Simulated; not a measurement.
# Phonons of NaF

Villiaumite (NaF) in the cubic space group Fm3̄m, a = 4.629 Å. Frequencies computed with PBEsol from force constants that density-functional perturbation theory gave on 4 × 4 × 4 wavevectors (a plane-wave cutoff of 420 eV and 8 × 8 × 8 k-points), at the computed lattice constants. The density of states beside it is slightly smoothed.

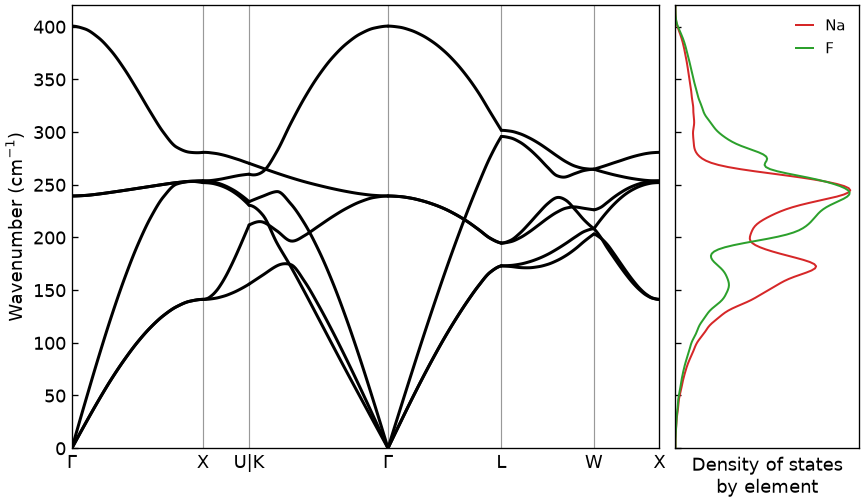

Half of the modes lie below 224 cm⁻¹, and the density of states is highest near 245 cm⁻¹. The slopes of the acoustic branches next to Γ give speeds of sound towards X of 3.2 km/s for the two transverse waves and 6.0 km/s for the longitudinal one. Along Γ–X, for example, the two lowest branches coincide: they are the transverse acoustic pair, which reaches 141 cm⁻¹ at X. At 300 K the thermal energy kT corresponds to 209 cm⁻¹; the harmonic heat capacity then reaches 91 % of the classical 3R per mole of atoms. Close to Γ the long-range electric field of the longitudinal optical vibrations matters: towards X the highest mode starts at 400 cm⁻¹, while without that field no zone-centre mode would lie above 239 cm⁻¹.

The run (DFPT phonons, PBEsol, NaF, 2 atoms, k-mesh 8×8×8, cutoff 420 eV, q-mesh 4×4×4) took 33 s on 4 threads of Arm Neoverse V1, shared host.
